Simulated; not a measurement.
**N: geometry relaxation (part 1 of 2)**

The run: geometry relaxation of N (P6₃/mmc, 2 atoms in the cell). Method and program: DFT LDA, scalar-relativistic, plane waves, PAW, no spin polarisation.

The structure derives from a Materials Project entry. Figures and captions count atoms from 1; the log counts them from 0 in places.

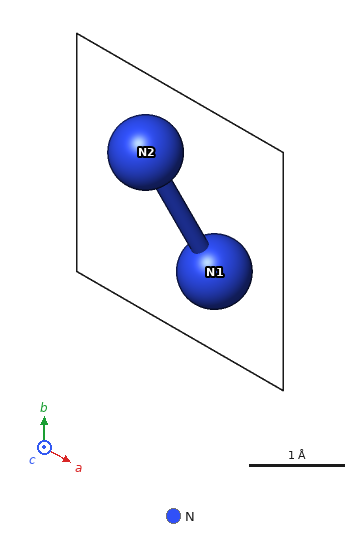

Figure 1. The input geometry (ball-and-stick view of the cell of the calculation, along the c axis; atoms are numbered from 1 in the order of the input). Near neighbours in the crystal (not all of them lie inside the picture): N has 6 N at 1.88 Å.

**The input**
```yaml
crystal:
  lattice:
    - [2.5068812474, 0.0, 0.0]
    - [-1.2534406237, 2.1710228446, 0.0]
    - [0.0, 0.0, 2.4018137189]
  atoms:
    - { symbol: "N", position: [0.6666666667, 0.3333333333, 0.25] }
    - { symbol: "N", position: [0.3333333333, 0.6666666667, 0.75] }
basis:
  ecutwfc: 420
kpoints:
  mp_grid: { grid: [18, 18, 18] }
hamiltonian:
  xc: lda
scf:
  occupations: { method: fermi_dirac, width: 0.15 }
output:
  forces: true
  stress: true
  eigenvalues: true
  write_density: true
  write_potential: true
  elf: true
  volumetric_format: npy
relax:
  adjacent_minimum: "off"
  f_tol: 0.001
  max_steps: 60
  cell: { stress_tol: 0.01 }
```

Hardware: 1 thread of Arm Neoverse V2, 112 GiB of memory available, shared host.

Launch command:
```bash
dft run input.yaml --threads 1 --pin off --max-ram 2560MiB --backend cpu --events-out ev --progress --plain --runs-dir out
```

**Log**
```
Engine: dft, aarch64-unknown-linux-gnu
Pseudopotentials: kind: paw
Pseudopotential: N, paw, valence charge 5, recommended cutoff 420 eV (normal), N.paw
Functional definition: SPW92
  exchange = slater_x
  correlation = pw_c
Crystal: 2 atoms, lattice volume = 13.072 Å³
Basis set: ecut = 420 eV, 255 PW (Γ)
Bands: 9, of which v1, the nominal top of the filled ones, is band 5 counted from 1 (4 counted from 0)
Symmetry: 24 space group operations
Space group: P63/mmc (ITA 194), of the structure as read, at distance tolerance 2.4e-5 Å
k-points: 370 of 5832
Non-local potential: N, projectors of the file, l = 0: 2, l = 1: 2, l = 2: 1
PAW form: soft (Blöchl's): semilocal exchange-correlation on the pseudo side does not see the compensation charge
PAW frozen core: N, regenerated for the run's functional, and the local potential with it (the file was generated under x = pbe(κ = 0.804, μ = 0.2195149727645171), c = pbe(β = 0.06672455060314922))
PAW one-centre angular grid: N, 110 points (default); XC on 64 Gauss nodes
Initial density: superposition of atomic densities (neutral atoms: chi_scale 0, normalization atom), corrected by the library's trained network
Initial wavefunctions: pseudopotential atomic-orbital guess
Functional: x = slater, c = lda
SCF iter   1: F=—  HF=-740.875118 eV  |F-HF|=—  |Δ(HF+E_count)|=         —  Δρ=1.15e-2  dr2=7.71e-3  ethr=1.77e-3  ⟨swp⟩=4.7  Hψ=20403  notcnv=0
preconditioner: auto → none  [metal: Δε(μ)=0.056 eV  Ē_g=15.299 eV  σ=0.150 eV  W_gap=0.09  n_scr=0 (ndim 8)  ℏωp=32.5 eV  f_vac=0.000  D(μ)=0.69/eV (n_scr^D=8)]
SCF iter   2: F=—  HF=-740.873184 eV  |F-HF|=—  |Δ(HF+E_count)|=   1.93e-3  Δρ=4.68e-3  dr2=1.03e-3  ethr=7.71e-5  ⟨swp⟩=1.0  Hψ=6290  notcnv=0
SCF iter   3: F=—  HF=-740.873103 eV  |F-HF|=—  |Δ(HF+E_count)|=   8.16e-5  Δρ=6.09e-4  dr2=1.03e-5  ethr=1.03e-5  ⟨swp⟩=2.1  Hψ=5179  notcnv=0
SCF iter   4: F=—  HF=-740.873107 eV  |F-HF|=—  |Δ(HF+E_count)|=   4.41e-6  Δρ=2.63e-5  dr2=4.55e-8  ethr=1.03e-7  ⟨swp⟩=1.0  Hψ=3331  notcnv=0
iter 5 did not close the SCF: its close was put off for the readings that it lacked (scf_convergence_deferred on its scf_iter line)
SCF iter   5: F=-740.873107 eV  HF=-740.873107 eV  |F-HF|=5.06e-11  |Δ(HF+E_count)|=   1.50e-8  Δρ=1.85e-6  dr2=8.14e-11  ethr=4.55e-10  ⟨swp⟩=2.0  Hψ=5167  notcnv=0
SCF iter   6: F=-740.873107 eV  HF=-740.873107 eV  |F-HF|=3.41e-13  |Δ(HF+E_count)|=  5.66e-11  Δρ=1.46e-7  dr2=5.12e-13  ethr=1.00e-12  ⟨swp⟩=3.8  Hψ=13886  notcnv=0
SCF 1 converged in 6 iterations: F = -740.873107 eV  dr2 = 5.12e-13
  greatest PAW one-centre occupation: 0.847 electrons in one spin orbital (limit 2), on the N atom at site 1 (counted from 0), in its partial waves of l = 0
relax step   1: F+E_penalty+E_count = -740.87310698 eV  Δ(F+E_penalty+E_count) = +0.000e0 eV  max|allowed force component| = 3.793e-16 eV/Å  Δτ_max = 0.0000 Å  P = +0.086 GPa  Ω = 13.072 Å³  (6 SCF iters, accepted)
Crystal: 2 atoms, lattice volume = 13.076 Å³
Initial density: handed on by an earlier stage of this run
Initial wavefunctions: those handed on with the density
iter 1 solved again at ethr=6.66e-10 eV; its pass at ethr=3.10e-3 eV (dr2=6.66e-8 eV) is discarded
SCF iter   1: F=—  HF=-740.873054 eV  |F-HF|=—  |Δ(HF+E_count)|=         —  Δρ=7.23e-5  dr2=1.19e-7  ethr=6.66e-10  ⟨swp⟩=2.5  Hψ=24924  notcnv=0
preconditioner: auto → none  [metal: Δε(μ)=0.031 eV  Ē_g=15.292 eV  σ=0.150 eV  W_gap=0.05  n_scr=0 (ndim 8)  ℏωp=32.5 eV  f_vac=0.000  D(μ)=0.69/eV (n_scr^D=8)]
iter 2 did not close the SCF: its close was put off for the readings that it lacked (scf_convergence_deferred on its scf_iter line)
SCF iter   2: F=-740.873054 eV  HF=-740.873054 eV  |F-HF|=3.67e-9  |Δ(HF+E_count)|=   2.04e-8  Δρ=3.17e-5  dr2=2.12e-8  ethr=6.66e-10  ⟨swp⟩=1.0  Hψ=3330  notcnv=0
iter 3 did not close the SCF: its close was put off for the readings that it lacked (scf_convergence_deferred on its scf_iter line)
SCF iter   3: F=-740.873054 eV  HF=-740.873054 eV  |F-HF|=2.17e-11  |Δ(HF+E_count)|=   2.84e-9  Δρ=1.41e-6  dr2=4.30e-11  ethr=2.12e-10  ⟨swp⟩=1.0  Hψ=3330  notcnv=0
iter 4 did not close the SCF: its close was put off for the readings that it lacked (scf_convergence_deferred on its scf_iter line)
SCF iter   4: F=-740.873054 eV  HF=-740.873054 eV  |F-HF|=1.14e-13  |Δ(HF+E_count)|=  5.68e-13  Δρ=2.97e-8  dr2=2.40e-14  ethr=1.00e-12  ⟨swp⟩=2.2  Hψ=4809  notcnv=0
iter 5 did not close the SCF: its close was put off for the readings that it lacked (scf_convergence_deferred on its scf_iter line)
SCF iter   5: F=-740.873054 eV  HF=-740.873054 eV  |F-HF|=0.00e0  |Δ(HF+E_count)|=  2.27e-13  Δρ=4.65e-9  dr2=6.50e-16  ethr=1.00e-12  ⟨swp⟩=1.0  Hψ=3330  notcnv=0
SCF iter   6: F=-740.873054 eV  HF=-740.873054 eV  |F-HF|=1.14e-13  |Δ(HF+E_count)|=  1.14e-13  Δρ=2.43e-10  dr2=4.71e-18  ethr=1.00e-12  ⟨swp⟩=2.0  Hψ=9201  notcnv=0
SCF 2 converged in 6 iterations: F = -740.873054 eV  dr2 = 4.71e-18
relax step   2: F+E_penalty+E_count = -740.87305383 eV  Δ(F+E_penalty+E_count) = +5.315e-5 eV  max|allowed force component| = 3.469e-16 eV/Å  Δτ_max = 0.0000 Å  P = +0.051 GPa  Ω = 13.076 Å³  energy of the carried Pulay correction = -5.420e-5 eV  (6 SCF iters, accepted)
Crystal: 2 atoms, lattice volume = 13.075 Å³
iter 1 solved again at ethr=1.82e-10 eV; its pass at ethr=3.10e-3 eV (dr2=1.82e-8 eV) is discarded
SCF iter   1: F=—  HF=-740.873071 eV  |F-HF|=—  |Δ(HF+E_count)|=         —  Δρ=3.36e-5  dr2=3.01e-8  ethr=1.82e-10  ⟨swp⟩=2.2  Hψ=24705  notcnv=0
preconditioner: auto → none  [metal: Δε(μ)=0.030 eV  Ē_g=15.292 eV  σ=0.150 eV  W_gap=0.05  n_scr=0 (ndim 8)  ℏωp=32.5 eV  f_vac=0.000  D(μ)=0.69/eV (n_scr^D=8)]
iter 2 did not close the SCF: its close was put off for the readings that it lacked (scf_convergence_deferred on its scf_iter line)
SCF iter   2: F=-740.873071 eV  HF=-740.873071 eV  |F-HF|=1.17e-9  |Δ(HF+E_count)|=   6.95e-9  Δρ=1.45e-5  dr2=4.69e-9  ethr=1.82e-10  ⟨swp⟩=1.9  Hψ=4410  notcnv=0
iter 3 did not close the SCF: its close was put off for the readings that it lacked (scf_convergence_deferred on its scf_iter line)
SCF iter   3: F=-740.873071 eV  HF=-740.873071 eV  |F-HF|=6.71e-12  |Δ(HF+E_count)|=  8.67e-10  Δρ=1.02e-6  dr2=1.82e-11  ethr=4.69e-11  ⟨swp⟩=1.0  Hψ=3336  notcnv=0
iter 4 did not close the SCF: its close was put off for the readings that it lacked (scf_convergence_deferred on its scf_iter line)
SCF iter   4: F=-740.873071 eV  HF=-740.873071 eV  |F-HF|=1.14e-13  |Δ(HF+E_count)|=  3.75e-12  Δρ=8.91e-8  dr2=2.11e-13  ethr=1.00e-12  ⟨swp⟩=1.3  Hψ=3490  notcnv=0
iter 5 did not close the SCF: its close was put off for the readings that it lacked (scf_convergence_deferred on its scf_iter line)
SCF iter   5: F=-740.873071 eV  HF=-740.873071 eV  |F-HF|=0.00e0  |Δ(HF+E_count)|=  1.14e-13  Δρ=1.54e-8  dr2=1.76e-14  ethr=1.00e-12  ⟨swp⟩=1.0  Hψ=3330  notcnv=0
SCF iter   6: F=-740.873071 eV  HF=-740.873071 eV  |F-HF|=1.14e-13  |Δ(HF+E_count)|=  2.27e-13  Δρ=1.09e-9  dr2=6.92e-17  ethr=1.00e-12  ⟨swp⟩=2.9  Hψ=10744  notcnv=0
SCF 3 converged in 6 iterations: F = -740.873071 eV  dr2 = 6.92e-17
relax step   3: F+E_penalty+E_count = -740.87307100 eV  Δ(F+E_penalty+E_count) = -1.717e-5 eV  max|allowed force component| = 4.996e-16 eV/Å  Δτ_max = 0.0000 Å  P = +0.048 GPa  Ω = 13.075 Å³  energy of the carried Pulay correction = -3.980e-5 eV  (6 SCF iters, dr2 threshold 1.72e-7 eV, accepted)
Crystal: 2 atoms, lattice volume = 13.078 Å³
iter 1 solved again at ethr=5.50e-10 eV; its pass at ethr=3.10e-3 eV (dr2=5.50e-8 eV) is discarded
SCF iter   1: F=—  HF=-740.873046 eV  |F-HF|=—  |Δ(HF+E_count)|=         —  Δρ=2.35e-5  dr2=5.05e-8  ethr=5.50e-10  ⟨swp⟩=1.3  Hψ=22495  notcnv=0
preconditioner: auto → none  [metal: Δε(μ)=0.031 eV  Ē_g=15.290 eV  σ=0.150 eV  W_gap=0.05  n_scr=0 (ndim 8)  ℏωp=32.5 eV  f_vac=0.000  D(μ)=0.69/eV (n_scr^D=8)]
iter 2 did not close the SCF: its close was put off for the readings that it lacked (scf_convergence_deferred on its scf_iter line)
SCF iter   2: F=-740.873046 eV  HF=-740.873046 eV  |F-HF|=2.79e-9  |Δ(HF+E_count)|=   1.88e-8  Δρ=8.16e-6  dr2=5.97e-9  ethr=5.05e-10  ⟨swp⟩=2.1  Hψ=5186  notcnv=0
iter 3 did not close the SCF: its close was put off for the readings that it lacked (scf_convergence_deferred on its scf_iter line)
SCF iter   3: F=-740.873046 eV  HF=-740.873046 eV  |F-HF|=1.19e-11  |Δ(HF+E_count)|=   1.79e-9  Δρ=1.32e-6  dr2=7.73e-11  ethr=5.97e-11  ⟨swp⟩=2.8  Hψ=5334  notcnv=0
iter 4 did not close the SCF: its close was put off for the readings that it lacked (scf_convergence_deferred on its scf_iter line)
SCF iter   4: F=-740.873046 eV  HF=-740.873046 eV  |F-HF|=2.27e-13  |Δ(HF+E_count)|=  1.17e-11  Δρ=4.01e-8  dr2=5.18e-14  ethr=1.00e-12  ⟨swp⟩=1.0  Hψ=3330  notcnv=0
iter 5 did not close the SCF: its close was put off for the readings that it lacked (scf_convergence_deferred on its scf_iter line)
SCF iter   5: F=-740.873046 eV  HF=-740.873046 eV  |F-HF|=1.14e-13  |Δ(HF+E_count)|=    0.00e0  Δρ=4.93e-9  dr2=7.34e-16  ethr=1.00e-12  ⟨swp⟩=1.0  Hψ=3330  notcnv=0
SCF iter   6: F=-740.873046 eV  HF=-740.873046 eV  |F-HF|=1.14e-13  |Δ(HF+E_count)|=  1.14e-13  Δρ=4.14e-10  dr2=9.07e-18  ethr=1.00e-12  ⟨swp⟩=2.0  Hψ=9798  notcnv=0
SCF 4 converged in 6 iterations: F = -740.873046 eV  dr2 = 9.07e-18
relax step   4: F+E_penalty+E_count = -740.87304584 eV  Δ(F+E_penalty+E_count) = +2.516e-5 eV  max|allowed force component| = 3.701e-16 eV/Å  Δτ_max = 0.0000 Å  P = +0.000 GPa  Ω = 13.078 Å³  energy of the carried Pulay correction = -6.535e-5 eV  (6 SCF iters, accepted)
Initial wavefunctions: pseudopotential atomic-orbital guess (no wavefunctions were taken with the density)
iter 1 solved again at ethr=5.34e-9 eV; its pass at ethr=3.10e-3 eV (dr2=5.34e-7 eV) is discarded
SCF iter   1: F=—  HF=-740.873080 eV  |F-HF|=—  |Δ(HF+E_count)|=         —  Δρ=2.83e-6  dr2=1.30e-10  ethr=5.34e-9  ⟨swp⟩=2.7  Hψ=29619  notcnv=0
SCF iter   2: F=—  HF=-740.873080 eV  |F-HF|=—  |Δ(HF+E_count)|=  1.71e-10  Δρ=1.34e-6  dr2=2.42e-11  ethr=1.30e-12  ⟨swp⟩=2.3  Hψ=5273  notcnv=0
iter 3 did not close the SCF: its close was put off for the readings that it lacked (scf_convergence_deferred on its scf_iter line)
SCF iter   3: F=-740.873080 eV  HF=-740.873080 eV  |F-HF|=5.68e-13  |Δ(HF+E_count)|=  3.18e-11  Δρ=1.16e-7  dr2=2.21e-13  ethr=2.42e-13 (applied; sched 1.00e-12)  ⟨swp⟩=2.0  Hψ=5210  notcnv=0
iter 4 did not close the SCF: its close was put off for the readings that it lacked (scf_convergence_deferred on its scf_iter line)
SCF iter   4: F=-740.873080 eV  HF=-740.873080 eV  |F-HF|=0.00e0  |Δ(HF+E_count)|=  3.41e-13  Δρ=2.83e-9  dr2=3.75e-16  ethr=8.00e-15 (applied; sched 1.00e-12)  ⟨swp⟩=1.0  Hψ=3330  notcnv=0
iter 5 did not close the SCF: its close was put off for the readings that it lacked (scf_convergence_deferred on its scf_iter line)
SCF iter   5: F=-740.873080 eV  HF=-740.873080 eV  |F-HF|=1.14e-13  |Δ(HF+E_count)|=  1.14e-13  Δρ=4.40e-10  dr2=9.13e-18  ethr=8.00e-15 (applied; sched 1.00e-12)  ⟨swp⟩=1.0  Hψ=3330  notcnv=0
iter 6 did not close the SCF: its close was put off for the readings that it lacked (scf_convergence_deferred on its scf_iter line)
SCF iter   6: F=-740.873080 eV  HF=-740.873080 eV  |F-HF|=1.14e-13  |Δ(HF+E_count)|=  1.14e-13  Δρ=6.32e-11  dr2=3.24e-19  ethr=8.00e-15 (applied; sched 1.00e-12)  ⟨swp⟩=1.0  Hψ=3330  notcnv=0
SCF iter   7: F=-740.873080 eV  HF=-740.873080 eV  |F-HF|=2.27e-13  |Δ(HF+E_count)|=  1.14e-13  Δρ=9.87e-12  dr2=1.08e-20  ethr=1.00e-12  ⟨swp⟩=1.0  Hψ=8140  notcnv=0
SCF 5 converged in 7 iterations: F = -740.873080 eV  dr2 = 1.08e-20
relax step   5: F+E_penalty+E_count = -740.87307965 eV  Δ(F+E_penalty+E_count) = -3.381e-5 eV  max|allowed force component| = 3.747e-16 eV/Å  Δτ_max = 0.0000 Å  P = +0.006 GPa  Ω = 13.078 Å³  stress off target by 8.50e-3 GPa  SCF on the basis re-selected at this cell (its energy is not comparable with the rows above)  (7 SCF iters)
```

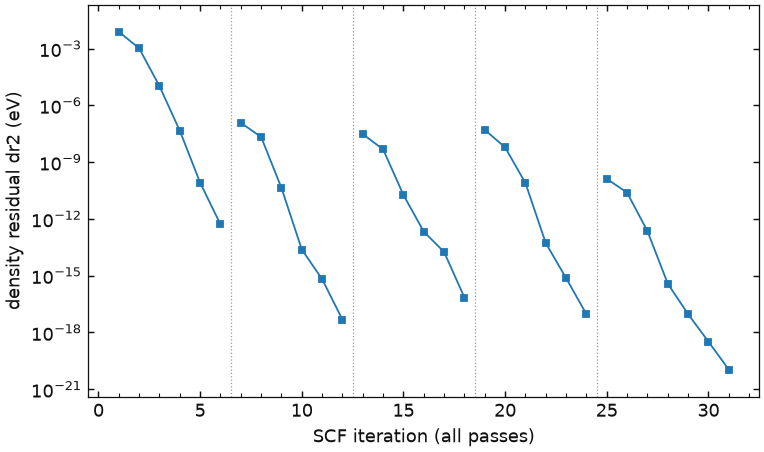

Figure 2. Convergence of the self-consistent field: density residual dr2 against the SCF iteration. The dotted lines part the SCF passes of the relaxation: geometry steps, rejected trials and re-solves on a re-selected basis. The 5 passes take 6 to 7 iterations each, 31 in all.

Run time: the LDA cell relaxation behind this (2 atoms in its input) took 14 s (wall time) on one thread of Arm Neoverse V2. The machine was shared with other jobs. The program was a development build.
